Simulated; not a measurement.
# AlNH (quartet): from Hartree-Fock to the top rungs, cc-pVDZ

Aim: climb from Hartree-Fock through coupled cluster and multireference methods for AlNH (quartet) at one geometry and basis, and see what each rung misses.

Computed with an electronic-structure code, Gaussian basis. Level: cc-pVDZ, core rule «outside noble gas», up to 6 orbitals frozen.

To be run: UHF; CCSD(T) on ROHF; CCSD(T) on UHF; BCCD(T) on ROHF; CISD; CCSDT(Q) on ROHF; CCSDT(Q) on UHF; CCSDTQ on ROHF; CCSDTQ on UHF; CASSCF and MRCISD+Q, 9 electrons in 9 orbitals; CASSCF and MRCISD+Q(relaxed), 9 electrons in 9 orbitals; CASSCF and NEVPT2, 9 electrons in 9 orbitals.

7 further runs of the same task are left out: 4 for a known fault of the program, 3 set aside as unsound or not needed.

## Step 1: What is computed

The geometry is a PBE0/def2-TZVP stationary point (not a proven minimum).

3 atoms, charge 0, spin multiplicity 4.

Atoms are counted from 1 here; the program's logs count them from 0.

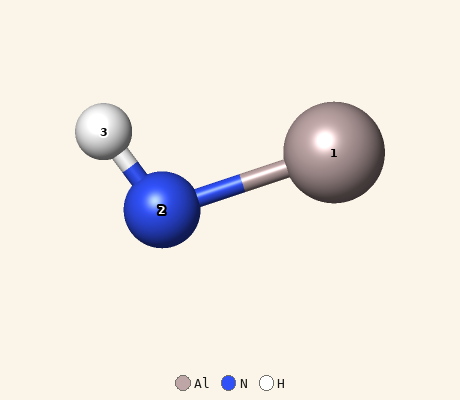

The structure; aluminium light grey, nitrogen blue, hydrogen white; atoms are numbered from 1 in the order of the file.

In the tables R marks a restricted open-shell determinant and U an unrestricted one; 'valence' is the active space of 9 electrons in 9 orbitals; energies count from the table's Hartree-Fock row.

## Step 2: UHF

File in.yaml:

```yaml
crystal:
  periodic: [false, false, false]
  atoms:
    - {symbol: Al, position_ang: [0.000000, -0.031887, 0.689947]}
    - {symbol: N, position_ang: [0.000000, 0.120874, -1.212902]}
    - {symbol: H, position_ang: [0.000000, -0.826124, -1.614269]}
basis:
  gaussian: {orbitals: cc-pVDZ}
magnetization: {spin_polarized: true, initial_magnetization: 3}
hamiltonian: {xc: hf}
output: {orbitals: {seedname: orbitals}}
```

Launch:

```
$ dft run in.yaml --threads 1 --pin off --events-out ev --progress --plain --max-ram 4096MiB --backend cpu
```

Standard output:

```text
Functional definition: HF
  name "HF"
  cite "Fock, Z. Phys. 61, 126 (1930) doi:10.1007/BF01340294"
  parent pbe
  exchange = exact_x
  correlation = 0
362 factors; integrals over basis functions are off by at most 1.3e-3 eV
mean field evaluation 1: about -8076.1831 eV, gradient 9.9e0 eV
mean field evaluation 2: about -8076.2243 eV, gradient 9.9e0 eV
mean field evaluation 4: about -8077.1427 eV, gradient 2.1e0 eV
mean field evaluation 8: about -8077.3183 eV, gradient 2.2e-1 eV
mean field evaluation 16: about -8077.3282 eV, gradient 1.8e-5 eV
mean field evaluation 32: about -8077.3187 eV, gradient 4.0e-2 eV
mean field evaluation 64: about -8076.8385 eV, gradient 1.8e0 eV
mean field evaluation 96: about -8076.2269 eV, gradient 3.8e-1 eV
mean field evaluation 128: about -8077.3101 eV, gradient 1.1e-1 eV
mean field evaluation 160: about -8077.2908 eV, gradient 3.0e-1 eV
mean field evaluation 192: about -8077.3282 eV, gradient 6.7e-5 eV
mean field -8077.32818954 eV, -296.8363359560 hartree, gradient 5.6e-6 eV, S^2 3.775893; 4 other end points of the search recorded, 0 dependent functions left out
reference -8077.32818954 eV, -296.8363359560 hartree; 12, 9 occupied and 25, 28 virtual orbitals, 362 factors
Total energy: -8077.32818954 eV, -296.8363359560 hartree
```

Wall time 0.94 s (1 thread of AMD EPYC 7R13, shared host).

From the report: ⟨S²⟩ of the determinant 3.776 (pure quartet: 3.75).

## Step 3: CCSD(T) on ROHF

in.yaml: that of step 2 with these lines changed.

```diff
@@ -8,4 +8,3 @@
   gaussian: {orbitals: cc-pVDZ}
-magnetization: {spin_polarized: true, initial_magnetization: 3}
-hamiltonian: {xc: hf}
-output: {orbitals: {seedname: orbitals}}
+magnetization: {spin_polarized: false, initial_magnetization: 3}
+correlation: {method: ccsd_t, electrons: outside_noble_gas}
```

Same command.

Standard output, shortened:

```text
Functional definition: HF
  name "HF"
  cite "Fock, Z. Phys. 61, 126 (1930) doi:10.1007/BF01340294"
  parent pbe
[...]
362 factors; integrals over basis functions are off by at most 1.3e-3 eV
[...]
mean field -8077.15066425 eV, -296.8298120220 hartree, gradient 2.3e-6 eV, S^2 3.750000; 17 other end points of the search recorded, 0 dependent functions left out
[...]
determinant -8077.15066425 eV, -296.8298120220 hartree, with singles and doubles -8082.30671007 eV, -297.0192932109 hartree
determinant -8077.07995846 eV, -296.8272136318 hartree, with singles and doubles -8082.23344353 eV, -297.0166007153 hartree
determinant -8076.15017316 eV, -296.7930446525 hartree, with singles and doubles -8081.20111788 eV, -296.9786634474 hartree
determinant -8075.65155359 eV, -296.7747207211 hartree, with singles and doubles -8080.62768300 eV, -296.9575901042 hartree
[...]
determinant -8074.02284896 eV, -296.7148669301 hartree, with singles and doubles -8079.71156752 eV, -296.9239234811 hartree
determinant -8073.75946373 eV, -296.7051877015 hartree, with singles and doubles -8079.52438267 eV, -296.9170445649 hartree
determinant -8077.15066425 eV, -296.8298120220 hartree, with singles and doubles -8082.31316216 eV, -297.0195303207 hartree
determinant -8077.07995846 eV, -296.8272136318 hartree, with singles and doubles -8082.23924302 eV, -297.0168138424 hartree
6 core orbitals not correlated: weight in the atoms' cores, before any rotation towards them, 1.000 or more for the frozen orbitals, at most 0.000 for the correlated occupied ones
reference -8077.15066425 eV, -296.8298120220 hartree; 6, 3 occupied and 25, 28 virtual orbitals, 362 factors
second order -4.44160651 eV of doubles, -0.08825080 eV of singles
cycle   1  -5.16249810 eV  change   -2.0e-7 eV  update   2.5e-6
perturbative correction -0.16173577 eV, -0.0059436801 hartree
Total energy: -8082.47489813 eV, -297.0254740081 hartree
```

It took 4.2 s on 1 thread of AMD EPYC 7R13, shared host.

From the report: correlation -5.3242 eV; T1 0.045; largest double amplitude 0.05.

## Step 4: CCSD(T) on UHF

in.yaml: that of step 3 with these lines changed.

```diff
@@ -8,3 +8,3 @@
   gaussian: {orbitals: cc-pVDZ}
-magnetization: {spin_polarized: false, initial_magnetization: 3}
+magnetization: {spin_polarized: true, initial_magnetization: 3}
 correlation: {method: ccsd_t, electrons: outside_noble_gas}
```

The command is unchanged.

Standard output, shortened:

```text
Functional definition: HF
  name "HF"
  cite "Fock, Z. Phys. 61, 126 (1930) doi:10.1007/BF01340294"
  parent pbe
[...]
362 factors; integrals over basis functions are off by at most 1.3e-3 eV
[...]
mean field -8077.32818954 eV, -296.8363359560 hartree, gradient 5.0e-6 eV, S^2 3.775893; 17 other end points of the search recorded, 0 dependent functions left out
determinant -8077.32818954 eV, -296.8363359560 hartree, with singles and doubles -8082.32307385 eV, -297.0198945685 hartree
determinant -8077.28713971 eV, -296.8348274024 hartree, with singles and doubles -8082.25037478 eV, -297.0172229270 hartree
determinant -8076.25565867 eV, -296.7969211734 hartree, with singles and doubles -8081.20342724 eV, -296.9787483148 hartree
determinant -8075.79741828 eV, -296.7800811498 hartree, with singles and doubles -8080.63212440 eV, -296.9577533227 hartree
[...]
determinant -8074.38870043 eV, -296.7283117236 hartree, with singles and doubles -8079.62771360 eV, -296.9208419063 hartree
determinant -8074.28645299 eV, -296.7245541994 hartree, with singles and doubles -8079.68552948 eV, -296.9229666010 hartree
determinant -8077.32818954 eV, -296.8363359560 hartree, with singles and doubles -8082.32608213 eV, -297.0200051209 hartree
determinant -8077.28713971 eV, -296.8348274024 hartree, with singles and doubles -8082.25363300 eV, -297.0173426645 hartree
6 core orbitals not correlated: weight in the atoms' cores, before any rotation towards them, 1.000 or more for the frozen orbitals, at most 0.000 for the correlated occupied ones
reference -8077.32818954 eV, -296.8363359560 hartree; 6, 3 occupied and 25, 28 virtual orbitals, 362 factors
second order -4.35817001 eV of doubles, -0.00000000 eV of singles
cycle   1  -4.99789427 eV  change   -1.7e-6 eV  update   5.1e-6
perturbative correction -0.15017503 eV, -0.0055188305 hartree
Total energy: -8082.47625884 eV, -297.0255240131 hartree
```

Run time: 4.1 s. Hardware: 1 thread of AMD EPYC 7R13, shared host.

From the report: ⟨S²⟩ of the determinant 3.776 (pure quartet: 3.75); correlation -5.1481 eV; T1 0.030; largest double amplitude 0.05.

## Step 5: BCCD(T) on ROHF

in.yaml: that of step 4 with these lines changed.

```diff
@@ -8,3 +8,3 @@
   gaussian: {orbitals: cc-pVDZ}
-magnetization: {spin_polarized: true, initial_magnetization: 3}
-correlation: {method: ccsd_t, electrons: outside_noble_gas}
+magnetization: {spin_polarized: false, initial_magnetization: 3}
+correlation: {method: bccd_t, electrons: outside_noble_gas}
```

Launched as before.

Standard output, shortened:

```text
Functional definition: HF
  name "HF"
  cite "Fock, Z. Phys. 61, 126 (1930) doi:10.1007/BF01340294"
  parent pbe
[...]
362 factors; integrals over basis functions are off by at most 1.3e-3 eV
[...]
mean field -8077.15066425 eV, -296.8298120220 hartree, gradient 2.3e-6 eV, S^2 3.750000; 17 other end points of the search recorded, 0 dependent functions left out
[...]
determinant -8077.15066425 eV, -296.8298120220 hartree, with singles and doubles -8082.30671007 eV, -297.0192932109 hartree
determinant -8077.07995846 eV, -296.8272136318 hartree, with singles and doubles -8082.23344353 eV, -297.0166007153 hartree
determinant -8076.15017316 eV, -296.7930446525 hartree, with singles and doubles -8081.20111788 eV, -296.9786634474 hartree
determinant -8075.65155359 eV, -296.7747207211 hartree, with singles and doubles -8080.62768300 eV, -296.9575901042 hartree
[...]
determinant -8073.75946373 eV, -296.7051877015 hartree, with singles and doubles -8079.52438267 eV, -296.9170445649 hartree
determinant -8077.15066425 eV, -296.8298120220 hartree, with singles and doubles -8082.31316216 eV, -297.0195303207 hartree
determinant -8077.07995846 eV, -296.8272136318 hartree, with singles and doubles -8082.23924302 eV, -297.0168138424 hartree
6 core orbitals not correlated: weight in the atoms' cores, before any rotation towards them, 1.000 or more for the frozen orbitals, at most 0.000 for the correlated occupied ones
reference -8077.15066425 eV, -296.8298120220 hartree; 6, 3 occupied and 25, 28 virtual orbitals, 362 factors
second order -4.44160651 eV of doubles, -0.08825080 eV of singles
cycle   1  -5.15877893 eV  change    3.7e-3 eV  update   2.1e-2
[...]
cycle  11  -5.16081404 eV  change   -8.5e-8 eV  update   9.9e-6
perturbative correction -0.16138887 eV, -0.0059309317 hartree
Total energy: -8082.47286716 eV, -297.0253993713 hartree
```

Wall time 4.4 s (1 thread of AMD EPYC 7R13, shared host).

From the report: correlation -5.3222 eV; largest double amplitude 0.05.

## Step 6: CISD

in.yaml: that of step 5 with these lines changed.

```diff
@@ -9,2 +9,2 @@
 magnetization: {spin_polarized: false, initial_magnetization: 3}
-correlation: {method: bccd_t, electrons: outside_noble_gas}
+correlation: {active_space: {ras: {orbitals: [3, 3, 25], electrons: 9, max_holes: 2, max_particles: 2}, fixed_orbitals: true}}
```

The command is unchanged.

Standard output:

```text
Functional definition: HF
  name "HF"
  cite "Fock, Z. Phys. 61, 126 (1930) doi:10.1007/BF01340294"
  parent pbe
  exchange = exact_x
  correlation = 0
362 factors; integrals over basis functions are off by at most 1.3e-3 eV
mean field evaluation 1: about -8076.1232 eV, gradient 1.2e1 eV
mean field evaluation 2: about -8076.1582 eV, gradient 1.2e1 eV
mean field evaluation 4: about -8076.9586 eV, gradient 3.9e0 eV
mean field evaluation 8: about -8077.1497 eV, gradient 2.9e-1 eV
mean field evaluation 16: about -8075.8477 eV, gradient 7.5e0 eV
mean field evaluation 32: about -8076.1502 eV, gradient 5.5e-5 eV
mean field evaluation 64: about -8077.1274 eV, gradient 1.2e-1 eV
mean field evaluation 96: about -8077.1506 eV, gradient 2.1e-2 eV
mean field evaluation 128: about -8076.1502 eV, gradient 2.4e-6 eV
mean field -8077.15066425 eV, -296.8298120220 hartree, gradient 2.3e-6 eV, S^2 3.750000; 13 other end points of the search recorded, 0 dependent functions left out
reference -8077.15066425 eV, -296.8298120220 hartree; 12, 9 occupied and 25, 28 virtual orbitals, 362 factors
state -8082.05488866 eV, -297.0100389447 hartree
Total energy: -8082.05488866 eV, -297.0100389447 hartree
```

It took 2.7 s on 1 thread of AMD EPYC 7R13, shared host.

From the report: 39,191 determinants.

## Step 7: CCSDT(Q) on ROHF

in.yaml: that of step 6 with these lines changed.

```diff
@@ -9,2 +9,2 @@
 magnetization: {spin_polarized: false, initial_magnetization: 3}
-correlation: {active_space: {ras: {orbitals: [3, 3, 25], electrons: 9, max_holes: 2, max_particles: 2}, fixed_orbitals: true}}
+correlation: {method: ccsdt_q, electrons: outside_noble_gas}
```

The command is unchanged.

Standard output, shortened:

```text
Functional definition: HF
  name "HF"
  cite "Fock, Z. Phys. 61, 126 (1930) doi:10.1007/BF01340294"
  parent pbe
[...]
684 factors; integrals over basis functions are off by at most 1.7e-7 eV
[...]
mean field -8077.15073008 eV, -296.8298144411 hartree, gradient 2.3e-6 eV, S^2 3.750000; 17 other end points of the search recorded, 0 dependent functions left out
[...]
determinant -8077.15073008 eV, -296.8298144411 hartree, with singles and doubles -8082.30676356 eV, -297.0192951766 hartree
determinant -8077.08003189 eV, -296.8272163304 hartree, with singles and doubles -8082.23350565 eV, -297.0166029981 hartree
determinant -8076.15023757 eV, -296.7930470196 hartree, with singles and doubles -8081.20116945 eV, -296.9786653424 hartree
determinant -8075.65163496 eV, -296.7747237116 hartree, with singles and doubles -8080.62774946 eV, -296.9575925465 hartree
[...]
determinant -8073.75953780 eV, -296.7051904233 hartree, with singles and doubles -8079.52446676 eV, -296.9170476550 hartree
determinant -8077.15073008 eV, -296.8298144411 hartree, with singles and doubles -8082.31321565 eV, -297.0195322866 hartree
determinant -8077.08003189 eV, -296.8272163304 hartree, with singles and doubles -8082.23930518 eV, -297.0168161266 hartree
6 core orbitals not correlated: weight in the atoms' cores, before any rotation towards them, 1.000 or more for the frozen orbitals, at most 0.000 for the correlated occupied ones
reference -8077.15073008 eV, -296.8298144411 hartree; 6, 3 occupied and 25, 28 virtual orbitals, 684 factors
second order -4.44160487 eV of doubles, -0.08825015 eV of singles
cycle   1  -4.87904017 eV  change   -3.5e-1 eV  update   7.9e-2
[...]
cycle  27  -5.35265049 eV  change   -9.5e-7 eV  update   7.9e-7
perturbative correction -0.01352411 eV, -0.0004970019 hartree
Total energy: -8082.51690469 eV, -297.0270177205 hartree
```

Run time: 19 s. Hardware: 1 thread of AMD EPYC 7R13, shared host.

From the report: correlation -5.3662 eV; T1 0.051; largest double amplitude 0.06.

## Step 8: CCSDT(Q) on UHF

in.yaml: that of step 7 with these lines changed.

```diff
@@ -8,3 +8,3 @@
   gaussian: {orbitals: cc-pVDZ}
-magnetization: {spin_polarized: false, initial_magnetization: 3}
+magnetization: {spin_polarized: true, initial_magnetization: 3}
 correlation: {method: ccsdt_q, electrons: outside_noble_gas}
```

Same command.

Standard output, shortened:

```text
Functional definition: HF
  name "HF"
  cite "Fock, Z. Phys. 61, 126 (1930) doi:10.1007/BF01340294"
  parent pbe
[...]
684 factors; integrals over basis functions are off by at most 1.7e-7 eV
[...]
mean field -8077.32825354 eV, -296.8363383078 hartree, gradient 5.0e-6 eV, S^2 3.775893; 17 other end points of the search recorded, 0 dependent functions left out
determinant -8077.32825354 eV, -296.8363383078 hartree, with singles and doubles -8082.32312741 eV, -297.0198965369 hartree
determinant -8077.28721111 eV, -296.8348300265 hartree, with singles and doubles -8082.25043697 eV, -297.0172252124 hartree
determinant -8076.25572312 eV, -296.7969235417 hartree, with singles and doubles -8081.20347875 eV, -296.9787502074 hartree
determinant -8075.79749929 eV, -296.7800841268 hartree, with singles and doubles -8080.63219038 eV, -296.9577557474 hartree
[...]
determinant -8074.28651885 eV, -296.7245566198 hartree, with singles and doubles -8079.68558842 eV, -296.9229687668 hartree
determinant -8077.32825354 eV, -296.8363383078 hartree, with singles and doubles -8082.32613598 eV, -297.0200070997 hartree
determinant -8077.28721111 eV, -296.8348300265 hartree, with singles and doubles -8082.25369544 eV, -297.0173449590 hartree
6 core orbitals not correlated: weight in the atoms' cores, before any rotation towards them, 1.000 or more for the frozen orbitals, at most 0.000 for the correlated occupied ones
reference -8077.32825354 eV, -296.8363383078 hartree; 6, 3 occupied and 25, 28 virtual orbitals, 684 factors
second order -4.35817080 eV of doubles, -0.00000000 eV of singles
cycle   1  -4.73670708 eV  change   -3.8e-1 eV  update   7.5e-2
[...]
cycle  26  -5.17690379 eV  change   -7.5e-7 eV  update   7.8e-7
perturbative correction -0.01480647 eV, -0.0005441277 hartree
Total energy: -8082.51996380 eV, -297.0271301408 hartree
```

Run time: 14 s. Hardware: 1 thread of AMD EPYC 7R13, shared host.

From the report: ⟨S²⟩ of the determinant 3.776 (pure quartet: 3.75); correlation -5.1917 eV; T1 0.034; largest double amplitude 0.06.

## Step 9: CCSDTQ on ROHF

in.yaml: that of step 8 with these lines changed.

```diff
@@ -8,3 +8,3 @@
   gaussian: {orbitals: cc-pVDZ}
-magnetization: {spin_polarized: true, initial_magnetization: 3}
-correlation: {method: ccsdt_q, electrons: outside_noble_gas}
+magnetization: {spin_polarized: false, initial_magnetization: 3}
+correlation: {method: ccsdtq, electrons: outside_noble_gas}
```

Launch:

```
$ dft run in.yaml --threads 2 --pin off --events-out ev --progress --plain --max-ram 24576MiB --backend cuda --devices 0, --max-vram 18GiB
```

Standard output, shortened:

```text
Functional definition: HF
  name "HF"
  cite "Fock, Z. Phys. 61, 126 (1930) doi:10.1007/BF01340294"
  parent pbe
[...]
684 factors; integrals over basis functions are off by at most 1.7e-7 eV
[...]
mean field -8077.15073008 eV, -296.8298144411 hartree, gradient 2.3e-6 eV, S^2 3.750000; 17 other end points of the search recorded, 0 dependent functions left out
[...]
determinant -8077.15073008 eV, -296.8298144411 hartree, with singles and doubles -8082.30676269 eV, -297.0192951446 hartree
determinant -8077.08003189 eV, -296.8272163304 hartree, with singles and doubles -8082.23350491 eV, -297.0166029708 hartree
determinant -8076.15023757 eV, -296.7930470196 hartree, with singles and doubles -8081.20116888 eV, -296.9786653214 hartree
determinant -8075.65163496 eV, -296.7747237116 hartree, with singles and doubles -8080.62774869 eV, -296.9575925183 hartree
[...]
determinant -8074.02291547 eV, -296.7148693744 hartree, with singles and doubles -8079.71162676 eV, -296.9239256582 hartree
determinant -8073.75953780 eV, -296.7051904233 hartree, with singles and doubles -8079.52446550 eV, -296.9170476089 hartree
determinant -8077.15073008 eV, -296.8298144411 hartree, with singles and doubles -8082.31321490 eV, -297.0195322589 hartree
determinant -8077.08003189 eV, -296.8272163304 hartree, with singles and doubles -8082.23930450 eV, -297.0168161017 hartree
6 core orbitals not correlated: weight in the atoms' cores, before any rotation towards them, 1.000 or more for the frozen orbitals, at most 0.000 for the correlated occupied ones
reference -8077.15073008 eV, -296.8298144411 hartree; 6, 3 occupied and 25, 28 virtual orbitals, 684 factors
second order -4.44160487 eV of doubles, -0.08825015 eV of singles
cycle   1  -4.87904165 eV  change   -3.5e-1 eV  update   7.9e-2
[...]
cycle  28  -5.36663299 eV  change   -8.2e-8 eV  update   9.8e-7
Total energy: -8082.51736307 eV, -297.0270345658 hartree
```

Run time: 31 s. Hardware: 1 × H100 (card shared with other runs) with 2 threads of AMD EPYC 7R13, shared host; peak host memory 0.83 GiB.

From the report: correlation -5.3666 eV; T1 0.051; largest double amplitude 0.06.

## Step 10: CCSDTQ on UHF

in.yaml: that of step 9 with these lines changed.

```diff
@@ -8,3 +8,3 @@
   gaussian: {orbitals: cc-pVDZ}
-magnetization: {spin_polarized: false, initial_magnetization: 3}
+magnetization: {spin_polarized: true, initial_magnetization: 3}
 correlation: {method: ccsdtq, electrons: outside_noble_gas}
```

The command is unchanged.

Standard output, shortened:

```text
Functional definition: HF
  name "HF"
  cite "Fock, Z. Phys. 61, 126 (1930) doi:10.1007/BF01340294"
  parent pbe
[...]
684 factors; integrals over basis functions are off by at most 1.7e-7 eV
[...]
mean field -8077.32825354 eV, -296.8363383078 hartree, gradient 5.0e-6 eV, S^2 3.775893; 17 other end points of the search recorded, 0 dependent functions left out
determinant -8077.32825354 eV, -296.8363383078 hartree, with singles and doubles -8082.32312667 eV, -297.0198965097 hartree
determinant -8077.28721111 eV, -296.8348300265 hartree, with singles and doubles -8082.25043610 eV, -297.0172251806 hartree
determinant -8076.25572312 eV, -296.7969235417 hartree, with singles and doubles -8081.20347842 eV, -296.9787501953 hartree
determinant -8075.79749929 eV, -296.7800841268 hartree, with singles and doubles -8080.63218972 eV, -296.9577557230 hartree
[...]
determinant -8074.38877641 eV, -296.7283145158 hartree, with singles and doubles -8079.62777800 eV, -296.9208442732 hartree
determinant -8074.28651885 eV, -296.7245566198 hartree, with singles and doubles -8079.68558671 eV, -296.9229687041 hartree
determinant -8077.32825354 eV, -296.8363383078 hartree, with singles and doubles -8082.32613503 eV, -297.0200070650 hartree
determinant -8077.28721111 eV, -296.8348300265 hartree, with singles and doubles -8082.25369453 eV, -297.0173449257 hartree
6 core orbitals not correlated: weight in the atoms' cores, before any rotation towards them, 1.000 or more for the frozen orbitals, at most 0.000 for the correlated occupied ones
reference -8077.32825354 eV, -296.8363383078 hartree; 6, 3 occupied and 25, 28 virtual orbitals, 684 factors
second order -4.35817080 eV of doubles, -0.00000000 eV of singles
cycle   1  -4.73670853 eV  change   -3.8e-1 eV  update   7.5e-2
[...]
cycle  26  -5.19018876 eV  change    2.2e-7 eV  update   1.1e-6
Total energy: -8082.51844230 eV, -297.0270742267 hartree
```

Run time: 27 s. Hardware: 1 × H100 (card shared with other runs) with 2 threads of AMD EPYC 7R13, shared host; peak host memory 0.83 GiB.

From the report: ⟨S²⟩ of the determinant 3.776 (pure quartet: 3.75); correlation -5.1902 eV; T1 0.034; largest double amplitude 0.06.

[end of part 1 of 2]
